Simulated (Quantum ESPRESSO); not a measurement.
## C (Diamond): converging a phonon run

Wanted: convergence of the phonon frequencies of C (Diamond).

Method: DFT LDA, scalar-relativistic, plane waves, PseudoDojo norm-conserving pseudopotentials, in Quantum ESPRESSO 7.5.

**Measured values to reproduce.**

“Creating two-dimensional solid helium via diamond lattice confinement” (2022, pmc:9553866) quotes from earlier work for C, diamond cubic (pristine diamond, quoted literature value): lattice constant a (cubic lattice constant a) 3.567 Å [literature experimental value quoted in the paper's theory part for comparison …].

For C, diamond cubic (HPHT type Ib (001) substrate, 300 K), “Surface Morphology and Microstructure Evolution of Single Crystal Diamond during Different Homoepitaxial Growth Stages” (2021, pmc:8537231) gives, by confocal Raman, 532 nm excitation: Raman mode (first-order diamond Raman peak, HPHT substrate (point V)) 1331.19 cm⁻¹ [nitrogen-containing type Ib HPHT substrate, measured on the cross-section; broader line …].

### 1. The starting structure

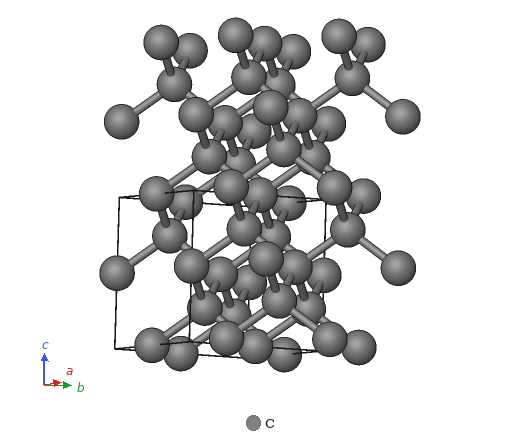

Start, viewed slightly off an axis; carbon grey. 2×1×2 cells are drawn. This picture shows the conventional cell, with its axes. Some periodic images of atoms are drawn too.

### 2. A probe with smearing

Before anything dear is run, a loose run with smearing shows whether this is a metal and how far the cell is from rest.

probe.in reads:

```
 &control
    calculation='scf',
    prefix='x',
    outdir='./tmp',
    pseudo_dir='./pseudo',
    tprnfor=.true.,
    tstress=.true.,
    verbosity='high',
 /
 &system
    ibrav=2,
    celldm(1)=6.74016176,
    nat=2,
    ntyp=1,
    ecutwfc=90.0,
    occupations='smearing',
    smearing='gaussian',
    degauss=0.01,
 /
 &electrons
    conv_thr=1.0d-07,
    mixing_beta=0.7,
    electron_maxstep=100,
 /
ATOMIC_SPECIES
 C      12.0110  C.upf
ATOMIC_POSITIONS crystal
 C      0.500000000   0.500000000   0.500000000
 C      0.250000000   0.250000000   0.250000000
K_POINTS automatic
 8 8 8 0 0 0
```

Command:

```
$ OMP_NUM_THREADS=1 mpirun -n 4 pw.x -nk 4 -in probe.in > probe.out
```

Log:

```text
[banners, grids, parts of the stress and lines that vanish by symmetry left out]
Program PWSCF v.7.5
     bravais-lattice index     =            2
     lattice parameter (alat)  =       6.7402  a.u.
[...]
kinetic-energy cutoff     =      90.0000  Ry
     charge density cutoff     =     360.0000  Ry
     scf convergence threshold =      1.0E-07
[...]
Exchange-correlation= SLA  PW   NOGX NOGC
                           (   1   4   0   0   0   0   0)
[...]
48 Sym. Ops., with inversion, found (24 have fractional translation)
[...]
(     0          1          0      )
                  (     0          0          1      )
[...]
(  0.0000000  1.0000000  0.0000000 )
                  (  0.0000000  0.0000000  1.0000000 )
[...]
(     1          0         -1      )
[...]
(     0          1         -1      )       (  0.2500000 )
                  (     0          1          0      )       (  0.2500000 )
[...]
( -1.0000000  0.0000000  0.0000000 )       (  0.2500000 )
                  (  0.0000000  1.0000000  0.0000000 )       (  0.2500000 )
[...]
number of k points=    29  Gaussian smearing, width (Ry)=  0.0100
[...]
End of self-consistent calculation
[...]
the Fermi energy is    15.8429 ev
!    total energy              =     -24.12855812 Ry
[...]
convergence has been achieved in   5 iterations
[...]
atom    1 type  1   force =     0.00000000   -0.00000000   -0.00000000
     atom    2 type  1   force =     0.00000000    0.00000000    0.00000000
[...]
Total force =     0.000000     Total SCF correction =     0.000000
[...]
total   stress  (Ry/bohr**3)                   (kbar)     P=     -109.68
[...]
XML data file, charge density, pseudopotentials, collected wavefunctions

   JOB DONE.
```

Wall time 1.2 s (4 MPI ranks of Arm Neoverse V1, shared host).

Read from the output:

```yaml
volume_per_atom: 5.672 Å³
pressure: -10.97 GPa
gap_on_the_k_mesh: 4.141 eV
```

A gap of 4.1 eV opens on this mesh, so the crystal is taken as an insulator; the start stands at -11 GPa.

### 3. Relaxation

The relaxation runs at a cutoff a fifth above that of the response, since stress converges more slowly with the basis than frequencies do. Forces and stress are brought to rest with tight thresholds.

relax.in reads:

```
 &control
    calculation='vc-relax',
    prefix='x',
    outdir='./tmp',
    pseudo_dir='./pseudo',
    tprnfor=.true.,
    tstress=.true.,
    forc_conv_thr=2.0d-05,
    etot_conv_thr=1.0d-07,
    nstep=40,
 /
 &system
    ibrav=2,
    celldm(1)=6.74016176,
    nat=2,
    ntyp=1,
    ecutwfc=108,
    occupations='fixed',
    nbnd=6,
 /
 &electrons
    conv_thr=1.0d-11,
    mixing_beta=0.7,
    electron_maxstep=100,
 /
 &ions
 /
 &cell
    press_conv_thr=0.2,
 /
ATOMIC_SPECIES
 C      12.0110  C.upf
ATOMIC_POSITIONS crystal
 C      0.500000000   0.500000000   0.500000000
 C      0.250000000   0.250000000   0.250000000
K_POINTS automatic
 10 10 10 0 0 0
```

Command:

```
$ OMP_NUM_THREADS=1 mpirun -n 4 pw.x -nk 4 -in relax.in > relax.out
```

Log:

```text
[banners, grids, parts of the stress and lines that vanish by symmetry left out]
[banner, memory and clock lines left out]
Program PWSCF v.7.5

[...]
kinetic-energy cutoff     =     108.0000  Ry
     charge density cutoff     =     432.0000  Ry
     scf convergence threshold =      1.0E-11
[...]
energy convergence thresh.=      1.0E-07
     force convergence thresh. =      2.0E-05
     press convergence thresh. =      2.0E-01
     Exchange-correlation= SLA  PW   NOGX NOGC
                           (   1   4   0   0   0   0   0)
[...]
48 Sym. Ops., with inversion, found (24 have fractional translation)
[...]
number of k points=    47
[...]
End of self-consistent calculation
[...]
highest occupied, lowest unoccupied level (ev):    13.1280   17.3062
!    total energy              =     -24.12862035 Ry
[...]
convergence has been achieved in   9 iterations
[...]
atom    1 type  1   force =    -0.00000000    0.00000000   -0.00000000
     atom    2 type  1   force =    -0.00000000   -0.00000000    0.00000000
     Total force =     0.000000     Total SCF correction =     0.000000
[...]
total   stress  (Ry/bohr**3)                   (kbar)     P=     -109.94
[...]
number of bfgs steps    =   0
[...]
CELL_PARAMETERS (alat=  6.74016176)
[...]
ATOMIC_POSITIONS (crystal)
C                0.5000000000        0.5000000000        0.5000000000
C                0.2500000000        0.2500000000        0.2500000000
[...]
New effective cutoffs (rho, wfc):  443.98  112.15
[...]
End of self-consistent calculation
[...]
highest occupied, lowest unoccupied level (ev):    14.1725   18.4906
!    total energy              =     -24.12811345 Ry
[...]
convergence has been achieved in   5 iterations
[...]
atom    1 type  1   force =     0.00000000    0.00000000   -0.00000000
     atom    2 type  1   force =    -0.00000000   -0.00000000    0.00000000
     Total force =     0.000000     Total SCF correction =     0.000000
[...]
total   stress  (Ry/bohr**3)                   (kbar)     P=      157.01
[...]
number of bfgs steps    =   1
[...]
CELL_PARAMETERS (alat=  6.74016176)
[...]
ATOMIC_POSITIONS (crystal)
C                0.5000000000        0.5000000000        0.5000000000
C                0.2500000000        0.2500000000        0.2500000000
[...]
New effective cutoffs (rho, wfc):  434.53  109.76
[...]
End of self-consistent calculation
[...]
highest occupied, lowest unoccupied level (ev):    13.5708   17.8086
!    total energy              =     -24.12933236 Ry
[...]
convergence has been achieved in   5 iterations
[...]
atom    1 type  1   force =    -0.00000000    0.00000000   -0.00000000
     atom    2 type  1   force =     0.00000000   -0.00000000    0.00000000
     Total force =     0.000000     Total SCF correction =     0.000000
[...]
total   stress  (Ry/bohr**3)                   (kbar)     P=       -2.00
[...]
number of bfgs steps    =   1
[...]
CELL_PARAMETERS (alat=  6.74016176)
[...]
ATOMIC_POSITIONS (crystal)
[...]
New effective cutoffs (rho, wfc):  434.66  109.80
[...]
End of self-consistent calculation
[...]
highest occupied, lowest unoccupied level (ev):    13.5790   17.8179
!    total energy              =     -24.12933258 Ry
[...]
convergence has been achieved in   5 iterations
[...]
atom    1 type  1   force =    -0.00000000    0.00000000   -0.00000000
     atom    2 type  1   force =     0.00000000   -0.00000000    0.00000000
     Total force =     0.000000     Total SCF correction =     0.000000
[...]
total   stress  (Ry/bohr**3)                   (kbar)     P=        0.07
[...]
number of bfgs steps    =   2
[...]
small trust_radius: resetting bfgs history
[...]
CELL_PARAMETERS (alat=  6.74016176)
[...]
ATOMIC_POSITIONS (crystal)
[...]
New effective cutoffs (rho, wfc):  434.65  109.79
[...]
End of self-consistent calculation
[...]
highest occupied, lowest unoccupied level (ev):    13.5784   17.8172
!    total energy              =     -24.12933258 Ry
[...]
convergence has been achieved in   3 iterations
[...]
atom    1 type  1   force =    -0.00000000   -0.00000000   -0.00000000
     atom    2 type  1   force =     0.00000000    0.00000000    0.00000000
     Total force =     0.000000     Total SCF correction =     0.000000
[...]
total   stress  (Ry/bohr**3)                   (kbar)     P=       -0.10
[...]
bfgs converged in   5 scf cycles and   3 bfgs steps
[...]
End of BFGS Geometry Optimization
     Final enthalpy           =     -24.1293325767 Ry
     File ./tmp/x.bfgs deleted, as requested
[...]
CELL_PARAMETERS (alat=  6.74016176)
[...]
ATOMIC_POSITIONS (crystal)
C                0.5000000000        0.5000000000        0.5000000000
C                0.2500000000        0.2500000000        0.2500000000
[...]
Final scf calculation at the relaxed structure.
[...]
kinetic-energy cutoff     =     108.0000  Ry
     charge density cutoff     =     432.0000  Ry
     scf convergence threshold =      1.0E-13
[...]
press convergence thresh. =      2.0E-01
     Exchange-correlation= SLA  PW   NOGX NOGC
                           (   1   4   0   0   0   0   0)
[...]
48 Sym. Ops., with inversion, found (24 have fractional translation)
[...]
number of k points=    47
[...]
c_bands:  1 eigenvalues not converged
[...]
End of self-consistent calculation
[...]
highest occupied, lowest unoccupied level (ev):    13.5784   17.8172
!    total energy              =     -24.12933082 Ry
[...]
convergence has been achieved in   9 iterations
[...]
atom    1 type  1   force =     0.00000000    0.00000000   -0.00000000
     atom    2 type  1   force =     0.00000000    0.00000000    0.00000000
     Total force =     0.000000     Total SCF correction =     0.000000
[...]
total   stress  (Ry/bohr**3)                   (kbar)     P=       -0.10
[...]
XML data file, charge density, pseudopotentials, collected wavefunctions
```

Wall time 6.2 s (4 MPI ranks).

The steps of the relaxation:

```
step  energy less that of the first step (eV)  largest force (eV/Å)  pressure (GPa)  volume (Å³)
   1                                   0.0000                0.0000          -10.99        11.34
   2                                   0.0069                0.0000           15.70        10.72
   3                                  -0.0097                0.0000           -0.20        11.07
   4                                  -0.0097                0.0000            0.01        11.07
   5                                  -0.0097                0.0000           -0.01        11.07
   6                                  -0.0097                0.0000           -0.01        11.07
```

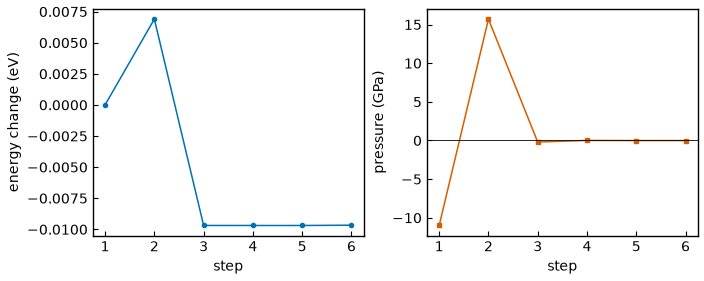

Energy and pressure along the relaxation.

```
conventional cell, symmetrised  before  after  change
                         a (Å)   3.567  3.537  -0.8 %
                         b (Å)   3.567  3.537  -0.8 %
                         c (Å)   3.567  3.537  -0.8 %
              volume (Å³/atom)    5.67   5.53  -2.4 %
```

Final coordinates:

```
C
1.0
    -1.76874    0.00000    1.76874
     0.00000    1.76874    1.76874
    -1.76874    1.76874    0.00000
C
2
Direct
  0.50000 0.50000 0.50000
  0.25000 0.25000 0.25000
```

The last row of the table of steps is pw.x's closing run on a basis chosen anew for the final cell, so its energy can jump.

Numbers from this step:

* volume per atom: 5.533 Å³
* pressure: -0.01 GPa
* gap on the k-mesh: 4.239 eV

The volume changes by -2.4 % from the cell with which this run began.

### 4. Ground state

The response is built on this ground state, so it is converged far tighter than an energy would need. With a gap, occupations are fixed, which also allows the response to an electric field.

scf.in reads:

```
 &control
    calculation='scf',
    prefix='x',
    outdir='./tmp',
    pseudo_dir='./pseudo',
    tprnfor=.true.,
    tstress=.true.,
 /
 &system
    ibrav=2,
    celldm(1)=6.68488073,
    nat=2,
    ntyp=1,
    ecutwfc=90.0,
    occupations='fixed',
    nbnd=6,
 /
 &electrons
    conv_thr=1.0d-12,
    mixing_beta=0.7,
    electron_maxstep=100,
 /
ATOMIC_SPECIES
 C      12.0110  C.upf
ATOMIC_POSITIONS crystal
 C      0.500000000   0.500000000   0.500000000
 C      0.250000000   0.250000000   0.250000000
K_POINTS automatic
 12 12 12 0 0 0
```

Command:

```
$ OMP_NUM_THREADS=1 mpirun -n 4 pw.x -nk 4 -in scf.in > scf.out
```

Log:

```text
[banners, grids, parts of the stress and lines that vanish by symmetry left out]
[banner, memory and clock lines left out]
Program PWSCF v.7.5

[...]
kinetic-energy cutoff     =      90.0000  Ry
     charge density cutoff     =     360.0000  Ry
     scf convergence threshold =      1.0E-12
[...]
Exchange-correlation= SLA  PW   NOGX NOGC
                           (   1   4   0   0   0   0   0)
[...]
48 Sym. Ops., with inversion, found (24 have fractional translation)
[...]
number of k points=    72
[...]
End of self-consistent calculation
[...]
highest occupied, lowest unoccupied level (ev):    13.5783   17.8033
!    total energy              =     -24.12932605 Ry
[...]
convergence has been achieved in  11 iterations
[...]
atom    1 type  1   force =     0.00000000    0.00000000    0.00000000
     atom    2 type  1   force =    -0.00000000   -0.00000000   -0.00000000
     Total force =     0.000000     Total SCF correction =     0.000000
[...]
total   stress  (Ry/bohr**3)                   (kbar)     P=       -0.19
[...]
XML data file, charge density, pseudopotentials, collected wavefunctions
```

Run time: 2.5 s. Hardware: 4 MPI ranks; 9.9 s of CPU time.

Numbers from this step:

| Property | Result |
| --- | --- |
| pressure | -0.019 GPa |
| gap on the k-mesh | 4.225 eV |

The cell stands at -0.019 GPa, close enough for phonons.

(Continued in part 2 of 4.)

[Host names and launcher messages were left out of these logs when they were recorded.]

[Logs are printed without paths, hosts, clocks, repeated set-up lines and the standing remarks that a program may print on its own settings, such as how far it seeks lower states.]

[Hosts, paths, dates, database ids (printed as entryN), source tags and the programs' standing remarks are cut or masked in the printed files.]
